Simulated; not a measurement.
Single-point calculation of Hf4Si6C

Hf4Si6C (defect cell, 11 atoms in the cell), computed with DFT, PBE, plane waves, PAW, no spin polarisation.

The structure derives from an entry of the Crystallography Open Database. Figures and captions count atoms from 1; the log counts them from 0 in places.

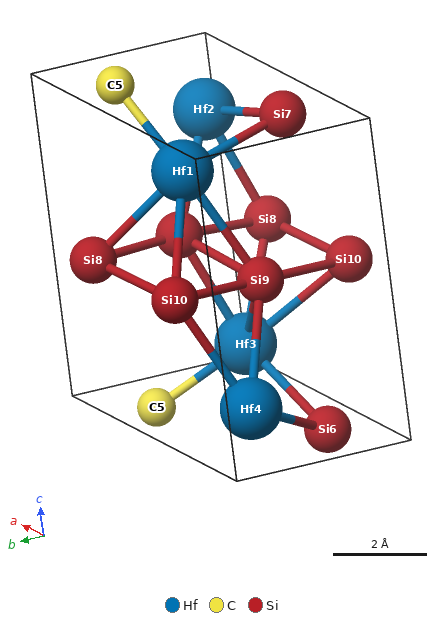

*The structure as given in the input (ball-and-stick view of the cell of the calculation, seen at an oblique angle; atoms are numbered from 1 in the order of the input).*

**Input file**
```yaml
crystal:
  lattice:
    - [-3.682534931, 0.0, 3.6597919835]
    - [-3.682534931, 0.0, -3.6597919835]
    - [-1.8412674655, -7.2960000599, 0.0]
  atoms:
    - { symbol: Hf, position: [0.4767050656, 0.6725905922, 0.7959125534] }
    - { symbol: Hf, position: [0.9303698857, 0.1190107554, 0.7960523446] }
    - { symbol: Hf, position: [0.581092119, 0.3548135925, 0.1908144244] }
    - { symbol: Hf, position: [0.0545832257, 0.8217829791, 0.1884060211] }
    - { symbol: C, position: [0.8124065025, 0.6994644912, -0.0239800805] }
    - { symbol: Si, position: [0.0921339339, 0.3774981948, 0.0574659341] }
    - { symbol: Si, position: [0.4160977745, 0.1256912854, 0.9184825471] }
    - { symbol: Si, position: [0.7547969993, 0.9956741829, 0.4858837849] }
    - { symbol: Si, position: [0.2614743087, 0.5004213017, 0.4921456533] }
    - { symbol: Si, position: [0.2591452574, -0.0062592605, 0.4926112321] }
    - { symbol: Si, position: [0.7633347912, 0.4914517485, 0.4976461318] }
basis:
  ecutwfc: 420
  xc_grid: 2
kpoints:
  mp_grid: { grid: [5, 5, 3], shift: [0.0, 0.0, 0.0] }
hamiltonian:
  xc: pbe
scf:
  occupations: { method: gaussian, width: 0.1 }
  convergence: { dr2_threshold: 1.0e-05 }
  lower_state_search: standard
output:
  forces: true
  eigenvalues: true
```

Run on 4 threads of Arm Neoverse V1, 24 GiB of memory available, shared host.

Command:
```bash
dft run input.yaml --threads 4 --pin off --max-ram 10240MiB --backend cpu --events-out ev --progress --plain --runs-dir out
```

**What the program printed**
```
Warning: scf.convergence.dr2_threshold = 1e-5 eV is looser than this run's default, which is 1e-7 eV or tighter. The error in the forces grows as the threshold's square root, so leave the key out unless less accurate forces are enough
Engine: dft, aarch64-unknown-linux-gnu
Pseudopotentials: kind: paw
Pseudopotential: Hf, paw, valence charge 26, recommended cutoff 420 eV (normal), Hf.paw
Pseudopotential: C, paw, valence charge 4, recommended cutoff 420 eV (normal), C.paw
Pseudopotential: Si, paw, valence charge 4, recommended cutoff 420 eV (normal), Si.paw
Functional definition: PBE
  parameter kappa = 0.804
  parameter beta = 0.06672455060314922
  exchange = pbe_x(kappa = kappa, mu = beta*pi^2/3)
  correlation = pbe_c(beta = beta)
Crystal: 11 atoms, lattice volume = 196.661 Å³
Basis set: ecut = 420 eV, 3855 PW (Γ), exchange–correlation on 72×72×108 points (8 copies of the dense FFT grid, shifted against one another)
Bands: 80, of which v1, the nominal top of the filled ones, is band 66 counted from 1 (65 counted from 0)
Symmetry: 1 space group operations
Space group: P1 (ITA 1), of the structure as read, at distance tolerance 5.8e-5 Å
k-points: 38 of 75 (time reversal used)
Non-local potential: Hf, projectors of the file, l = 0: 3, l = 1: 2, l = 2: 2, l = 3: 3
Non-local potential: C, projectors of the file, l = 0: 2, l = 1: 2, l = 2: 1
Non-local potential: Si, projectors of the file, l = 0: 2, l = 1: 2, l = 2: 2
PAW form: soft (Blöchl's): semilocal exchange-correlation on the pseudo side does not see the compensation charge
PAW one-centre angular grid: Hf, 590 points (default); XC on 64 Gauss nodes
PAW one-centre angular grid: C, 110 points (default); XC on 64 Gauss nodes
PAW one-centre angular grid: Si, 110 points (default); XC on 64 Gauss nodes
Initial density: superposition of atomic densities (neutral atoms: chi_scale 0, normalization atom), corrected by the library's trained network
Initial wavefunctions: pseudopotential atomic-orbital guess
Functional: x = pbe(κ = 0.804, μ = 0.2195149727645171), c = pbe(β = 0.06672455060314922)
SCF iter   1: F=—  HF=-66954.928272 eV  |F-HF|=—  |Δ(HF+E_count)|=         —  Δρ=3.83e-3  dr2=7.31e-2  ethr=1.77e-3  ⟨swp⟩=6.2  Hψ=11345  notcnv=0  defer=5
preconditioner: auto → Resta (q_TF=auto, 2.553 Å⁻¹)  ε∞=6.7  [insulator: Δε(μ)=0.103 eV  Ē_g=11.047 eV  σ=0.100 eV  W_gap=0.52  n_scr=50 (ndim 8)  ℏωp=26.5 eV  f_vac=0.000  D(μ)=2.30/eV (n_scr^D=10)  ε∞_Penn≈6.7]
SCF iter   2: F=—  HF=-66954.921543 eV  |F-HF|=—  |Δ(HF+E_count)|=   6.73e-3  Δρ=2.06e-3  dr2=1.21e-2  ethr=5.54e-5  ⟨swp⟩=1.6  Hψ=3612  notcnv=0  defer=6
SCF iter   3: F=—  HF=-66954.920571 eV  |F-HF|=—  |Δ(HF+E_count)|=   9.72e-4  Δρ=8.77e-4  dr2=2.76e-3  ethr=9.14e-6  ⟨swp⟩=2.0  Hψ=4129  notcnv=0
automatic band count: iteration 3 solves 76 bands in place of 80: the levels show a gap, and the empty bands left out lie too high to hold charge; the band table lists the bands solved (type scf.n_extra_bands for more)
SCF iter   4: F=—  HF=-66954.920211 eV  |F-HF|=—  |Δ(HF+E_count)|=   3.60e-4  Δρ=3.42e-4  dr2=3.47e-4  ethr=2.09e-6  ⟨swp⟩=2.0  Hψ=4669  notcnv=0
SCF iter   5: F=—  HF=-66954.920117 eV  |F-HF|=—  |Δ(HF+E_count)|=   9.37e-5  Δρ=1.30e-4  dr2=4.72e-5  ethr=2.63e-7  ⟨swp⟩=4.0  Hψ=6841  notcnv=0  defer=152
automatic band count: iteration 5 solves 80 bands in place of 76: the levels no longer show a gap clear of their residuals, so the SCF keeps every band
SCF iter   6: F=-66954.920116 eV  HF=-66954.920118 eV  |F-HF|=1.74e-6  |Δ(HF+E_count)|=   1.24e-7  Δρ=5.38e-5  dr2=7.58e-6  ethr=7.58e-9  ⟨swp⟩=10.9  Hψ=16237  notcnv=0
SCF 1 converged in 6 iterations: F = -66954.920116 eV  dr2 = 7.58e-6
  greatest PAW one-centre occupation: 0.998 electrons in one spin orbital (limit 2), on the Hf atom at site 1 (counted from 0), in its partial waves of l = 0
```

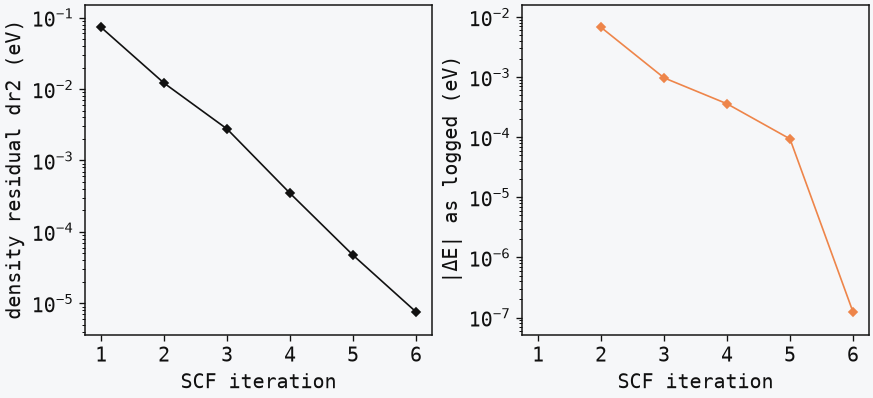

*Convergence of the self-consistent field: density residual dr2 and size of the energy change against the SCF iteration.*

The residual falls at every step.

```
SCF converged after 6 iterations
Free energy (F): -66954.920116 eV
Harris-Foulkes:  -66954.920118 eV  (|F-HF|=1.74e-6)
Internal energy: -66954.907769 eV  (E = F + TS)
E sigma→0 (E₀):  -66954.913942 eV
Entropy (-TS):   -0.012347 eV (-1.122 meV/atom)
Fermi energy:    13.536344 eV
--- Per-component energies (eV) ---
  E_band       = -307.441157
  E_kinetic    = 2009.008674
  E_local      = -27364.738034  (includes V_loc(G=0)·N_el)
  E_nonlocal   = -4799.611246
  E_hartree    = 12783.204388
  E_xc         = -1576.325776
  E_vxc        = -1401.512865  (∫ρ·V_xc dr)
  E_paw        = -30879.639369  (= ΣΔE_a)
  E_vpaw       = 5683.017567  (= ΣTr[D̂ρ^β])
  E_aug_tail   = 0.000038  (compensation charges beyond the density's cutoff)
  E_ewald      = -17126.806443
  E_smearing   = -0.012347  (= −TS)
  E_closure    = -0.000000  (closes the sum)
  Σ components = -66954.920116   (vs F -66954.920116, Δ=0.00e0)
--- Forces (eV/Å), atoms counted from 1 ---
  atom   1  Hf    -0.00244300    -0.00143793     0.00108673
  atom   2  Hf    -0.00030957     0.00074468    -0.00005397
  atom   3  Hf    -0.00084520    -0.00177753    -0.00061201
  atom   4  Hf     0.00371685     0.00268615     0.00015089
  atom   5  C     -0.00076325    -0.00013820    -0.00103487
  atom   6  Si    -0.00025985    -0.00229584     0.00023239
  atom   7  Si     0.00047289     0.00145060     0.00100735
  atom   8  Si     0.00025193     0.00070916    -0.00201990
  atom   9  Si     0.00024301     0.00090016     0.00025269
  atom  10  Si    -0.00035344     0.00016549     0.00014166
  atom  11  Si     0.00032485    -0.00061758     0.00170523
  max |Σ_I F_I| component: 8.56e-4 eV/Å
--- Band table (eV; the first three rows and the last of 38) ---
  k-point 0: bands = ["-48.5039", "-48.4766", "-48.4632", "-48.3854", "-17.2590", "-17.2384", "-17.2323", "-17.2121", "-17.1791", "-17.1562", "-17.1390", "-17.1077", "-17.0739", "-17.0437", "-17.0076", "-16.9928", "1.4564", "1.4883", "1.4951", "1.5007", "1.5122", "1.5153", "1.5194", "1.5229", "1.5240", "1.5286", "1.5289", "1.5317", "1.5422", "1.5469", "1.5471", "1.5506", "1.5584", "1.5606", "1.5621", "1.5738", "1.5745", "1.5982", "1.6044", "1.6165", "1.6285", "1.6339", "1.6506", "1.6533", "1.8036", "3.1904", "4.7001", "6.1904", "6.6422", "6.6557", "7.9813", "8.1079", "8.3903", "10.0463", "10.2945", "10.5964", "10.7624", "11.1612", "11.2202", "11.3033", "11.4520", "11.6265", "11.8865", "12.0230", "12.1505", "12.9308", "13.2943", "13.8681", "15.0921", "15.7023", "15.9190", "16.0561", "16.2091", "16.4066", "16.4453", "16.8355", "17.1319", "17.2139", "17.2998", "17.4376"]
  k-point 1: bands = ["-48.5039", "-48.4766", "-48.4632", "-48.3854", "-17.2590", "-17.2353", "-17.2319", "-17.2119", "-17.1788", "-17.1563", "-17.1395", "-17.1078", "-17.0748", "-17.0448", "-17.0093", "-16.9927", "1.4749", "1.4915", "1.4952", "1.5008", "1.5126", "1.5157", "1.5198", "1.5226", "1.5240", "1.5287", "1.5299", "1.5316", "1.5421", "1.5470", "1.5476", "1.5509", "1.5584", "1.5608", "1.5629", "1.5738", "1.5748", "1.5987", "1.6049", "1.6164", "1.6291", "1.6345", "1.6517", "1.6535", "2.0468", "2.7447", "4.6367", "6.4745", "6.6431", "6.6626", "8.0192", "8.2034", "8.7354", "9.9404", "10.1174", "10.3950", "10.5189", "10.9800", "11.1890", "11.3459", "11.5571", "11.6967", "11.8397", "12.0114", "12.1484", "12.6066", "13.4685", "13.9795", "15.3572", "15.6691", "15.7060", "15.8507", "16.3443", "16.4419", "16.7934", "16.9134", "17.1790", "17.2781", "17.3722", "17.4766"]
  k-point 2: bands = ["-48.5038", "-48.4767", "-48.4632", "-48.3854", "-17.2523", "-17.2338", "-17.2272", "-17.2097", "-17.1757", "-17.1639", "-17.1411", "-17.1144", "-17.0795", "-17.0425", "-17.0077", "-16.9973", "1.4731", "1.4926", "1.4953", "1.5009", "1.5126", "1.5155", "1.5203", "1.5229", "1.5249", "1.5282", "1.5291", "1.5316", "1.5420", "1.5460", "1.5477", "1.5506", "1.5587", "1.5600", "1.5628", "1.5737", "1.5747", "1.5986", "1.6048", "1.6163", "1.6285", "1.6342", "1.6518", "1.6531", "2.0049", "3.2544", "4.5460", "5.5057", "6.4624", "6.8496", "8.2033", "8.5274", "9.4435", "9.6108", "9.7492", "10.2014", "10.5409", "10.6742", "11.1363", "11.2321", "11.4788", "11.8480", "12.0412", "12.1097", "12.2717", "13.1656", "13.7122", "14.4018", "15.1182", "15.3157", "15.5386", "15.9094", "16.0646", "16.4862", "16.5814", "16.7729", "17.0267", "17.0726", "17.2745", "17.5171"]
  k-point 37: bands = ["-48.5036", "-48.4769", "-48.4631", "-48.3855", "-17.2454", "-17.2358", "-17.2197", "-17.2100", "-17.1832", "-17.1741", "-17.1428", "-17.1086", "-17.0896", "-17.0461", "-17.0050", "-16.9917", "1.4808", "1.4930", "1.5002", "1.5018", "1.5133", "1.5174", "1.5208", "1.5231", "1.5262", "1.5279", "1.5312", "1.5319", "1.5416", "1.5459", "1.5472", "1.5501", "1.5581", "1.5610", "1.5642", "1.5728", "1.5748", "1.5992", "1.6060", "1.6164", "1.6289", "1.6348", "1.6518", "1.6536", "2.8936", "3.3884", "4.0461", "4.4736", "6.2050", "7.2023", "7.4163", "8.7706", "8.9461", "9.8918", "10.0323", "10.4815", "10.9615", "11.0117", "11.1935", "11.5514", "11.6208", "11.8717", "11.9504", "12.4242", "12.4656", "13.1141", "14.0450", "14.4368", "14.7351", "15.1375", "15.5523", "15.9174", "16.1197", "16.2160", "16.4327", "16.5423", "16.9521", "17.0079", "17.2014", "17.5128"]
```

**Summary**

```tsv
quantity	value
outcome	converged
electrons treated	132
free energy	−66954.9201 eV
Fermi energy	13.536 eV
gap on the k-point mesh	none (metallic)
largest force (length of the vector)	0.005 eV/Å
wall time	22 s (CPU time 87 s)
peak memory	0.85 GiB
```

**Remarks**

Settings chosen away from the usual ones: scf.convergence.dr2_threshold set to 1e-05; scf.lower_state_search set to standard. These settings are looser than, or depart from, a standard set-up, so the numbers are not reference values for this system. The program warns: the SCF threshold is loose for the printed forces. Spin–orbit coupling is left out, which matters for Hf.
